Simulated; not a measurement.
K2RbGaI6

```
K Rb Ga I
1.0
    12.52737    0.00000    0.00000
     0.00000   12.52737    0.00000
     0.00000    0.00000   12.52737
K Rb Ga I
8 4 4 24
Direct
  0.75000 0.25000 0.25000
  0.25000 0.75000 0.25000
  0.25000 0.25000 0.75000
  0.75000 0.75000 0.75000
  0.25000 0.25000 0.25000
  0.75000 0.75000 0.25000
  0.75000 0.25000 0.75000
  0.25000 0.75000 0.75000
  0.50000 0.00000 0.00000
  0.00000 0.50000 0.00000
  0.00000 0.00000 0.50000
  0.50000 0.50000 0.50000
  0.00000 0.00000 0.00000
  0.50000 0.50000 0.00000
  0.50000 0.00000 0.50000
  0.00000 0.50000 0.50000
  0.22419 0.00000 0.00000
  0.72419 0.50000 0.00000
  0.72419 0.00000 0.50000
  0.22419 0.50000 0.50000
  0.00000 0.00000 0.22419
  0.50000 0.50000 0.22419
  0.50000 0.00000 0.72419
  0.00000 0.50000 0.72419
  0.50000 0.00000 0.27581
  0.00000 0.50000 0.27581
  0.00000 0.00000 0.77581
  0.50000 0.50000 0.77581
  0.00000 0.22419 0.00000
  0.50000 0.72419 0.00000
  0.50000 0.22419 0.50000
  0.00000 0.72419 0.50000
  0.50000 0.27581 0.00000
  0.00000 0.77581 0.00000
  0.00000 0.27581 0.50000
  0.50000 0.77581 0.50000
  0.77581 0.00000 0.00000
  0.27581 0.50000 0.00000
  0.27581 0.00000 0.50000
  0.77581 0.50000 0.50000
```

Space group Fm-3m; a structure from a database of computed crystals, not necessarily the ambient phase.

Computed with DFT PBE, plane waves, PAW.

In a PAW calculation such maps are meaningful between the atoms, not at the nuclei.

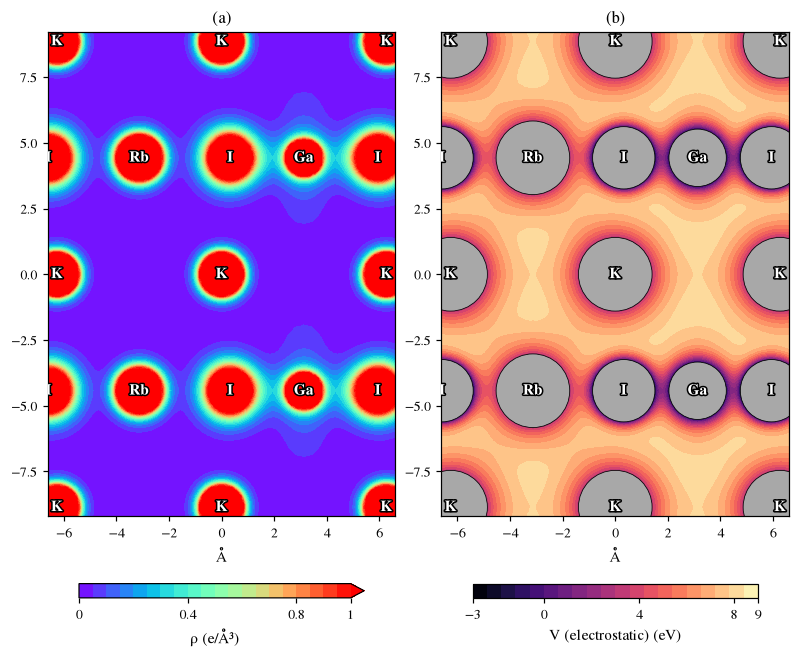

Figure 1. (a) valence pseudo-density; (b) electrostatic potential energy of an electron on the (011) plane of the conventional cell. Grey discs cover the atomic cores in the potential map.

What does the map show?

- Atoms in the plane: K, Rb, Ga and I.
- Ga–I (2.81 Å): ρ is about 0.34 e/Å³ halfway, with its minimum of 0.3 e/Å³ about 1.2 Å from Ga.
- Rb–I (3.46 Å): ρ is about 0.09 e/Å³ halfway.
- K–I (4.44 Å): the density is about 0.02 e/Å³ at the midpoint, with its minimum of 0.01 e/Å³ about 1.9 Å from K.
- Between the atoms the lowest density in this plane is 0.003 e/Å³.
- Outside the cores the potential energy rises away from the atoms and is highest about 2.3 Å from the nearest atoms; its zero is arbitrary.

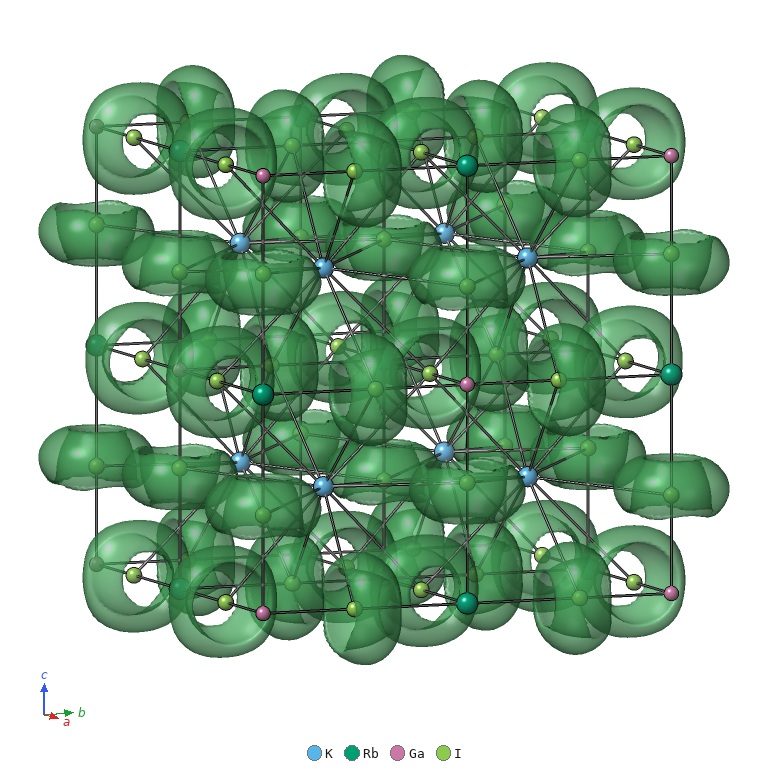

Figure 2. Isosurface of the electron localisation function at 0.75 (green), seen slightly off an axis. Only the valence region is drawn (cores and ρ < 0.01 e/Å³ removed). Sticks mark near contacts.

What do the ELF domains correspond to?

At this value the surface marks out 24 regions wrapped around I (the valence shell of each), counted in one cell of 40 atoms. Any copies at cell faces, edges or corners count once. Profiles from the grid: Ga–I (2.81 Å): the ELF peaks at about 0.75 in the valence shell of I, 1.3 Å from its nucleus, and is about 0.65 at the midpoint. Rb–I (3.46 Å): the ELF peaks at about 0.70 in the valence shell of I, 1.3 Å from its nucleus, and drops to about 0.05 between the two atoms (an ionic contact with no shared pair).

Does the calculation make it a metal, or give it a gap?

It is gapped, with a Kohn–Sham gap of 0.97 eV on the k-point mesh (the band edges may lie off the mesh, which would make the gap smaller).

The run behind this (10 atoms in its input) took 16 s of wall time on one thread (processor not recorded). The program was a development build.
